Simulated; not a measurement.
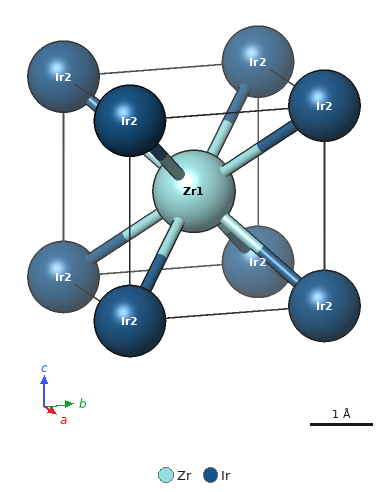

The input geometry (ball-and-stick view of the cell of the calculation, seen slightly off an axis; atoms are numbered from 1 in the order of the input). Near neighbours in the crystal (not all of them lie inside the picture): Zr has 8 Ir at 2.87 Å; Ir has 8 Zr at 2.87 Å.

**Run report: ZrIr, single-point calculation**

ZrIr (Pm-3m, 2 atoms in the cell), computed with DFT, PBE, all-electron LAPW, no spin polarisation.

The structure derives from an entry of the Crystallography Open Database. Figures and captions count atoms from 1; the log counts them from 0 in places.

Input:
```yaml
crystal:
  lattice:
    - [3.318, 0.0, 0.0]
    - [0.0, 3.318, 0.0]
    - [0.0, 0.0, 3.318]
  atoms:
    - { symbol: Zr, position: [0.5, 0.5, 0.5] }
    - { symbol: Ir, position: [0.0, 0.0, 0.0] }
kpoints:
  mp_grid: { grid: [10, 10, 10] }
scf:
  occupations: { method: cold, width: 0.005 }
  convergence: { dr2_threshold: 1.0e-11 }
  mixing: { preconditioner: kerker_dos }
hamiltonian:
  xc: pbe
  pseudopotentials: { kind: all_electron, lapw: { basis_error: 0.00025 } }
output:
  forces: true
  stress: true
  eigenvalues: true
```

Launched with:
```bash
dft run input.yaml --threads 1 --pin off --max-ram 2048MiB --backend cpu --events-out ev --progress --plain --runs-dir out
```

The program's output:
```
LAPW: plane waves up to 8.289 Å⁻¹, error target 2.5e-4 eV per atom; small_component_spin mean_spin; Zr in spheres of 1.385 Å, 30 of its electrons in bands, Dirac shells []; Ir in spheres of 1.488 Å, 41 of its electrons in bands, Dirac shells [] (how accurate: hamiltonian.pseudopotentials.lapw.basis_error, Limitations)
Engine: dft, aarch64-unknown-linux-gnu
Pseudopotentials: kind: all_electron
Pseudopotential: Zr, LAPW, valence charge 30, lapw/all_electron/scalar/gaussian/Zr, Koelling and Harmon's equation, gaussian nucleus
Pseudopotential: Ir, LAPW, valence charge 41, lapw/all_electron/scalar/gaussian/Ir, Koelling and Harmon's equation, gaussian nucleus
Functional definition: PBE
  parameter kappa = 0.804
  parameter beta = 0.06672455060314922
  exchange = pbe_x(kappa = kappa, mu = beta*pi^2/3)
  correlation = pbe_c(beta = beta)
Crystal: 2 atoms, lattice volume = 36.528 Å³
Basis set: ecut = 261.77703245611946 eV, 365 PW (Γ), exchange–correlation at level 2
Bands: 43, of which v1, the nominal top of the filled ones, is band 36 counted from 1 (35 counted from 0)
Symmetry: 48 space group operations
Space group: Pm-3m (ITA 221), of the structure as read, at distance tolerance 3.3e-5 Å
k-points: 56 of 1000
Non-local potential: Zr, projectors of the file, none
Non-local potential: Ir, projectors of the file, none
Initial density: superposition of atomic densities (chi_scale 0.1, normalization cell, long waves kept (reshape's long-wave potential 0.00 eV rms))
Initial wavefunctions: plane waves of lowest kinetic energy (no species holds an atomic orbital)
Functional: x = pbe(κ = 0.804, μ = 0.2195149727645171), c = pbe(β = 0.06672455060314922)
iter 1 solved again at ethr=1.48e-3 eV; its pass at ethr=1.00e-1 eV (dr2=1.05e0 eV) is discarded
SCF iter   1: F=—  HF=-582955.020624 eV  |F-HF|=—  |Δ(HF+E_count)|=         —  Δρ=3.75e-2  dr2=1.05e0  ethr=1.48e-3  ⟨swp⟩=2.0  Hψ=14590  notcnv=0
SCF iter   2: F=—  HF=-582954.742598 eV  |F-HF|=—  |Δ(HF+E_count)|=   2.78e-1  S|Δr|=    0.00e0  Δρ=2.39e-2  dr2=3.96e-1  ethr=1.48e-3  ⟨swp⟩=2.0  Hψ=7073  notcnv=0
SCF iter   3: F=—  HF=-582954.757515 eV  |F-HF|=—  |Δ(HF+E_count)|=   1.49e-2  S|Δr|=    0.00e0  Δρ=2.77e-2  dr2=6.17e-1  ethr=5.58e-4  ⟨swp⟩=2.0  Hψ=7264  notcnv=0
SCF iter   4: F=—  HF=-582954.695030 eV  |F-HF|=—  |Δ(HF+E_count)|=   6.25e-2  S|Δr|=    0.00e0  Δρ=2.20e-2  dr2=3.85e-1  ethr=5.58e-4  ⟨swp⟩=2.0  Hψ=6776  notcnv=0
SCF iter   5: F=—  HF=-582954.675812 eV  |F-HF|=—  |Δ(HF+E_count)|=   1.92e-2  S|Δr|=    0.00e0  Δρ=1.44e-2  dr2=1.79e-1  ethr=5.43e-4  ⟨swp⟩=2.0  Hψ=6776  notcnv=0
SCF iter   6: F=—  HF=-582954.657944 eV  |F-HF|=—  |Δ(HF+E_count)|=   1.79e-2  S|Δr|=    0.00e0  Δρ=8.02e-3  dr2=4.65e-2  ethr=2.52e-4  ⟨swp⟩=2.0  Hψ=7068  notcnv=0
SCF iter   7: F=—  HF=-582954.657758 eV  |F-HF|=—  |Δ(HF+E_count)|=         —  Δρ=5.42e-3  dr2=1.61e-2  ethr=6.55e-5  ⟨swp⟩=2.0  Hψ=7426  notcnv=0
the basis was enlarged: its passes take 1.4 MiB over the memory plan, 1 of 1 planned eigensolver slots
SCF iter   8: F=—  HF=-582954.656543 eV  |F-HF|=—  |Δ(HF+E_count)|=   1.21e-3  S|Δr|=    0.00e0  Δρ=2.67e-3  dr2=2.51e-3  ethr=2.27e-5  ⟨swp⟩=2.0  Hψ=7294  notcnv=0
iter 9 solved again at ethr=2.69e-7 eV; its pass at ethr=3.54e-6 eV (dr2=1.91e-4 eV) is discarded
SCF iter   9: F=—  HF=-582954.656716 eV  |F-HF|=—  |Δ(HF+E_count)|=   1.73e-4  S|Δr|=    0.00e0  Δρ=8.95e-4  dr2=1.91e-4  ethr=2.69e-7  ⟨swp⟩=2.0  Hψ=12470  notcnv=0
SCF iter  10: F=—  HF=-582954.656741 eV  |F-HF|=—  |Δ(HF+E_count)|=   2.47e-5  S|Δr|=    0.00e0  Δρ=4.64e-4  dr2=5.74e-5  ethr=2.69e-7  ⟨swp⟩=2.0  Hψ=7155  notcnv=0
SCF iter  11: F=—  HF=-582954.656764 eV  |F-HF|=—  |Δ(HF+E_count)|=   2.31e-5  S|Δr|=    0.00e0  Δρ=3.26e-4  dr2=6.26e-5  ethr=8.09e-8  ⟨swp⟩=2.0  Hψ=7151  notcnv=0
SCF iter  12: F=—  HF=-582954.656745 eV  |F-HF|=—  |Δ(HF+E_count)|=   1.86e-5  S|Δr|=    0.00e0  Δρ=1.23e-4  dr2=4.56e-6  ethr=8.09e-8  ⟨swp⟩=2.0  Hψ=7151  notcnv=0
SCF iter  13: F=—  HF=-582954.656746 eV  |F-HF|=—  |Δ(HF+E_count)|=   6.77e-7  S|Δr|=    0.00e0  Δρ=6.49e-5  dr2=2.11e-6  ethr=6.42e-9  ⟨swp⟩=2.0  Hψ=7151  notcnv=0
SCF iter  14: F=—  HF=-582954.656746 eV  |F-HF|=—  |Δ(HF+E_count)|=   1.30e-7  S|Δr|=    0.00e0  Δρ=4.10e-5  dr2=9.65e-7  ethr=2.97e-9  ⟨swp⟩=2.0  Hψ=7151  notcnv=0
SCF iter  15: F=—  HF=-582954.656746 eV  |F-HF|=—  |Δ(HF+E_count)|=   3.98e-7  S|Δr|=    0.00e0  Δρ=1.94e-5  dr2=1.45e-7  ethr=1.36e-9  ⟨swp⟩=2.0  Hψ=7151  notcnv=0
SCF iter  16: F=—  HF=-582954.656746 eV  |F-HF|=—  |Δ(HF+E_count)|=   1.07e-8  S|Δr|=    0.00e0  Δρ=1.07e-5  dr2=4.28e-8  ethr=2.05e-10  ⟨swp⟩=2.0  Hψ=7151  notcnv=0
SCF iter  17: F=—  HF=-582954.656746 eV  |F-HF|=—  |Δ(HF+E_count)|=   6.87e-9  S|Δr|=    0.00e0  Δρ=4.37e-6  dr2=4.73e-9  ethr=6.03e-11  ⟨swp⟩=2.0  Hψ=7151  notcnv=0
SCF iter  18: F=—  HF=-582954.656746 eV  |F-HF|=—  |Δ(HF+E_count)|=  3.49e-10  S|Δr|=    0.00e0  Δρ=1.94e-6  dr2=8.16e-10  ethr=1.08e-11 (applied; sched 6.65e-12)  ⟨swp⟩=2.0  Hψ=7151  notcnv=0
SCF iter  19: F=—  HF=-582954.656746 eV  |F-HF|=—  |Δ(HF+E_count)|=  9.31e-10  S|Δr|=    0.00e0  Δρ=7.95e-7  dr2=1.42e-10  ethr=1.08e-11 (applied; sched 1.15e-12)  ⟨swp⟩=2.0  Hψ=7151  notcnv=0
SCF iter  20: F=—  HF=-582954.656746 eV  |F-HF|=—  |Δ(HF+E_count)|=  4.66e-10  S|Δr|=    0.00e0  Δρ=4.61e-7  dr2=6.01e-11  ethr=1.08e-11 (applied; sched 1.00e-12)  ⟨swp⟩=2.0  Hψ=7151  notcnv=0
SCF iter  21: F=—  HF=-582954.656746 eV  |F-HF|=—  |Δ(HF+E_count)|=  2.33e-10  S|Δr|=    0.00e0  Δρ=2.48e-7  dr2=2.38e-11  ethr=1.08e-11 (applied; sched 1.00e-12)  ⟨swp⟩=2.0  Hψ=7151  notcnv=0
SCF iter  22: F=—  HF=-582954.656746 eV  |F-HF|=—  |Δ(HF+E_count)|=  1.16e-10  S|Δr|=    0.00e0  Δρ=1.64e-7  dr2=1.37e-11  ethr=1.08e-11 (applied; sched 1.00e-12)  ⟨swp⟩=2.0  Hψ=7151  notcnv=0
SCF iter  23: F=-582954.656746 eV  HF=-582954.656746 eV  |F-HF|=1.16e-10  |Δ(HF+E_count)|=  4.66e-10  S|Δr|=    0.00e0  Δρ=1.06e-7  dr2=4.87e-12  ethr=1.08e-11 (applied; sched 1.00e-12)  ⟨swp⟩=2.0  Hψ=7151  notcnv=0
SCF 1 converged in 23 iterations: F = -582954.656746 eV  dr2 = 4.87e-12
```

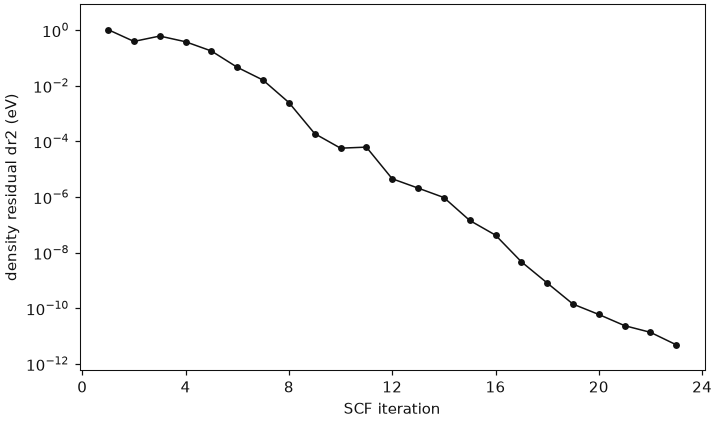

Convergence of the self-consistent field: density residual dr2 against the SCF iteration. The residual falls almost steadily, with no more than small rises.

```
the search or the solves at the SCF's close seem to have found levels that the self-consistency loop had missed (the run counts 1). By its estimate they hold under 1e-12 electrons; where the run keeps them, the occupations were computed again with them
SCF converged after 23 iterations
Stability not checked: this state was not tested for a lower state beside it, because cold or Methfessel-Paxton smearing, or corrected tetrahedra, fill the levels in a way that the test cannot read (fill_not_monotonic; see scf.lower_state_search)
Free energy (F): -582954.656746 eV
Harris-Foulkes:  -582954.656746 eV  (|F-HF|=1.16e-10)
Internal energy: -582954.656794 eV  (E = F + TS)
E sigma→0 (E₀):  -582954.656762 eV
Entropy (-TS):   0.000048 eV (0.024 meV/atom)
Fermi energy:    22.667321 eV
--- Per-component energies (eV) ---
  E_band       = -7186.519930
  E_kinetic    = 649975.197588
  E_xc         = -12586.391637
  E_electrostatic = -1220343.462745  (all electrons and nuclei)
  E_smearing   = 0.000048  (= −TS)
  E_closure    = 0.000000  (closes the sum)
  E_atoms      = -582936.554751  (free atoms, spherical and without spin; not in F)
  Σ components = -582954.656746   (vs F -582954.656746, Δ=0.00e0)
  Basis errors (estimates in eV, not in F): energy 6.0e-5 per atom: plane waves 4.8e-5 (2.5e-5 summed), levels above the bands 0.0e0, relativity 1.1e-8, radial functions 1.1e-5, core shells 2.1e-8; eigenvalues (radial functions only) 1.0e-6; not estimated: angular momenta, meshes, grids; target (lapw.basis_error) 2.5e-4; muffin-tin radii Zr 1.385 Å, Ir 1.488 Å
--- Forces (eV/Å), atoms counted from 1 ---
  atom   1  Zr    -0.00000000     0.00000000     0.00000000
  atom   2  Ir    -0.00000000     0.00000000    -0.00000000
  max |Σ_I F_I| component: 9.66e-30 eV/Å
--- Stress (GPa, compression-positive) ---
       -2.255010       0.000000       0.000000
        0.000000      -2.255010       0.000000
        0.000000       0.000000      -2.255010
  P = ⅓ Tr σ = -2.2550 GPa (-22.550 kbar)
--- Band table (eV; the first three rows and the last of 56) ---
  k-point 0: bands = ["-376.7626", "-289.6436", "-289.6436", "-289.6436", "-262.2813", "-262.2813", "-262.2584", "-262.2584", "-262.2584", "-146.8070", "-146.8070", "-146.8014", "-146.8014", "-146.8014", "-69.5483", "-33.9454", "-33.9454", "-33.9454", "-33.9330", "-33.9330", "-33.9330", "-33.9179", "-26.7840", "-26.4235", "-26.4235", "-26.4235", "-4.6364", "-4.6364", "-4.6364", "14.4653", "17.2973", "17.2973", "20.2371", "20.2371", "20.2371", "23.9070", "23.9070", "26.8072", "26.8072", "26.8072", "29.8279", "29.8279", "29.8279"]
  k-point 1: bands = ["-376.7626", "-289.6436", "-289.6436", "-289.6436", "-262.2813", "-262.2813", "-262.2584", "-262.2584", "-262.2584", "-146.8070", "-146.8070", "-146.8014", "-146.8014", "-146.8014", "-69.5482", "-33.9455", "-33.9454", "-33.9454", "-33.9330", "-33.9330", "-33.9330", "-33.9179", "-26.7931", "-26.4231", "-26.4231", "-26.4152", "-4.6784", "-4.6347", "-4.6347", "14.6672", "17.3877", "17.4457", "20.2141", "20.2141", "20.2905", "23.6840", "23.9809", "26.1167", "26.1167", "26.6787", "29.1539", "30.7374", "30.7374"]
  k-point 2: bands = ["-376.7626", "-289.6436", "-289.6436", "-289.6436", "-262.2813", "-262.2813", "-262.2584", "-262.2584", "-262.2584", "-146.8070", "-146.8070", "-146.8014", "-146.8014", "-146.8014", "-69.5479", "-33.9456", "-33.9454", "-33.9454", "-33.9331", "-33.9330", "-33.9330", "-33.9179", "-26.8153", "-26.4219", "-26.4219", "-26.3950", "-4.7868", "-4.6302", "-4.6302", "15.2441", "17.6500", "17.8410", "20.1632", "20.1632", "20.4386", "23.0936", "24.0903", "24.9877", "24.9877", "26.3402", "27.8637", "32.5224", "32.5224"]
  k-point 55: bands = ["-376.7626", "-289.6436", "-289.6436", "-289.6436", "-262.2813", "-262.2813", "-262.2584", "-262.2584", "-262.2584", "-146.8069", "-146.8069", "-146.8014", "-146.8014", "-146.8014", "-69.5451", "-33.9457", "-33.9457", "-33.9457", "-33.9328", "-33.9328", "-33.9328", "-33.9181", "-26.6895", "-26.4602", "-26.4602", "-26.4602", "-4.9596", "-4.9596", "-4.9596", "19.0781", "19.0781", "19.0781", "20.1777", "20.1777", "20.1777", "21.9974", "21.9974", "25.3693", "27.0920", "27.0920", "32.0215", "32.0215", "32.0215"]
```

Summary:

- outcome: converged
- space group (tolerance 0.01 Å): Pm-3m (221)
- electrons in bands (core shells apart): 71
- free energy: −582954.6567 eV
- Fermi energy: 22.667 eV
- pressure: −2.26 GPa
- largest force (length of the vector): under 0.001 eV/Å
- hardware: 1 thread of Arm Neoverse V1, 24 GiB of memory available, shared host
- wall time: 59 s
- peak memory: 0.47 GiB

Settings chosen away from the usual ones: scf.occupations.method = "cold", scf.occupations.width = 0.005, scf.convergence.dr2_threshold = 1e-11, scf.mixing.preconditioner = "kerker_dos". Spin–orbit coupling is left out, which matters for Ir.
